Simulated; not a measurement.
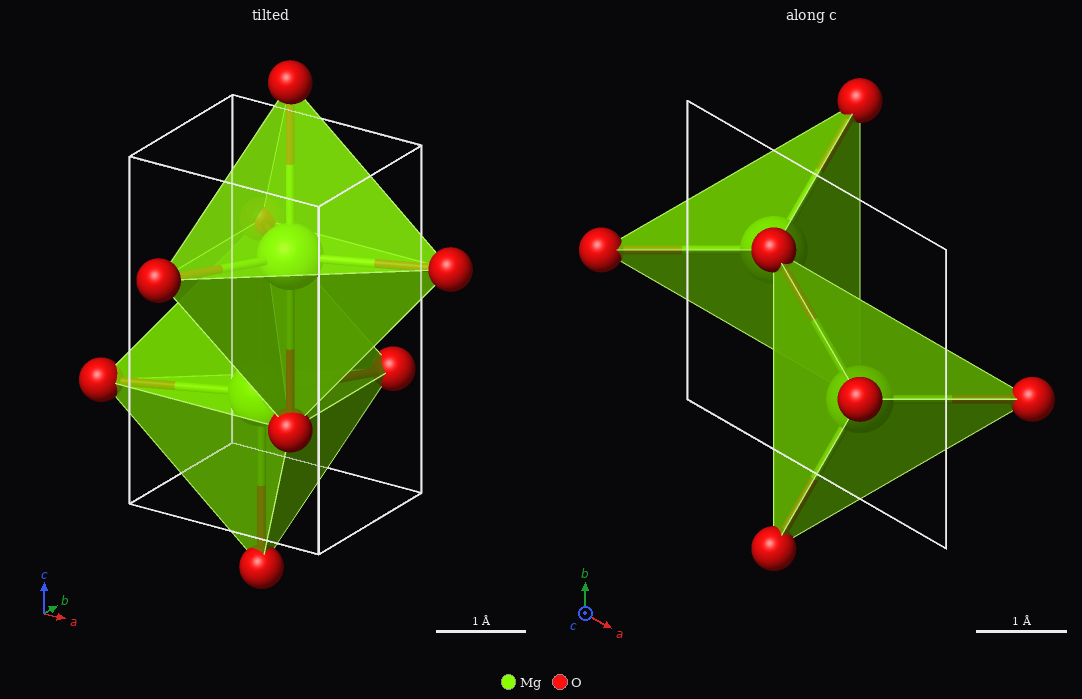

An orthographic polyhedral view of the structure, slightly off an axis and along the c axis. Atoms at the boundary of the conventional unit cell (the box) are drawn once for each face, edge or corner they touch. A few atoms beyond the faces are included.

MgO, space group P6_3/mmc (No. 194), a = 3.35 Å, b = 3.35 Å, c = 4.03 Å, α = 90.00°, β = 90.00°, γ = 120.00°.

Setup: DFT LDA, scalar-relativistic, plane waves, PAW; E_cut = 420 eV, Brillouin-zone sampling on a 12×12×6 mesh, no spin polarisation.

Question: Is it conducting or gapped at this level?

Answer: An insulator at this level, with a gap of 3.96 eV on the k-mesh (the true edges may lie between mesh points, so the gap can be somewhat smaller).

Origin of the cell: a structure listed in the Materials Project. It was relaxed with DFT LDA, scalar-relativistic, plane waves, PAW under a constraint or pressure on the cell, so some stress remains.

At this level of theory the cell isn't at rest (compressed, at 15 GPa), so its distances can differ from those at equilibrium, the more so the softer the solid.

The LDA cell relaxation behind this (4 atoms in its input) took 16 s of wall time on one thread of Intel Xeon Platinum 8488C (Sapphire Rapids), with a peak memory of 0.39 GiB. The host was shared, so the time is rough. The program was a development build.
